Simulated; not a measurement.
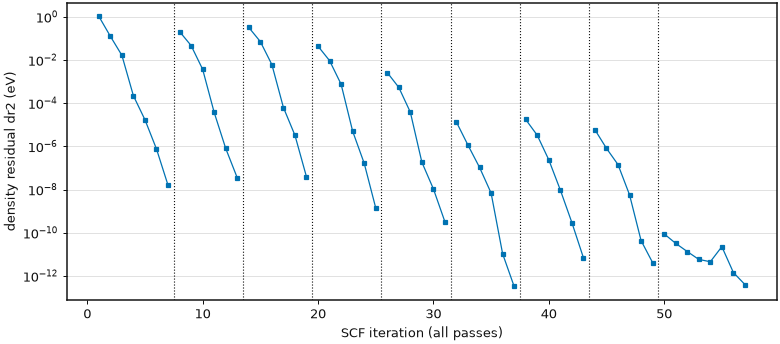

The plot shows the SCF iterations of a calculation: density residual dr2. Each stretch between dotted lines is the SCF of one geometry step of a relaxation. The starting density is a sum of atomic densities corrected by a trained network. Passes 7 and 9 re-solve the same geometry on a plane-wave basis chosen afresh for the new cell.

TiRh (2 atoms in the cell), run with an electronic-structure code.

```
crystal:
  lattice:
    - [2.9477083262, 0.0, 0.0]
    - [0.0, 2.9477083262, 0.0]
    - [0.0, 0.0, 3.4498963435]
  atoms:
    - { symbol: Ti, position: [0.0, 0.0, 0.0] }
    - { symbol: Rh, position: [0.5, 0.5, 0.5] }
basis:
  ecutwfc: 420
kpoints:
  mp_grid: { grid: [1, 1, 1] }
hamiltonian:
  xc: pbe
scf:
  occupations: { method: gaussian, width: 0.1 }
  max_iter: 50
output:
  forces: true
  eigenvalues: true
  stress: true
relax:
  adjacent_minimum: "off"
  f_tol: 0.01
  max_steps: 80
  cell: { stress_tol: 0.05 }
```

Launched with:
```bash
dft run input.yaml --threads 1 --pin off --max-ram 2560MiB --backend cpu --events-out ev --progress --plain --runs-dir out
```

Question: Did the calculation converge?

Answer: Converged, in 57 iterations in all. There are 9 passes, of 7, 6, 6, 6, 6, 6, 6, 6 and 8 iterations. In pass 9 (steps counted along the axis), the residual comes down, with one marked jump up, by a factor of about 5, at step 55. The relaxation met its thresholds.

Question: Is anything amiss with this input?

Answer: The input holds a fault (one k-point for a small cell). The SCF closed all the same, which doesn't make the results meaningful for the real system.

The run behind this (2 atoms in its input) needed 7.1 s of wall time on one thread of Intel Xeon at 2.5 GHz (Skylake/Cascade Lake), with a peak memory of 0.3 GiB. The host was shared, and the program was a development build.
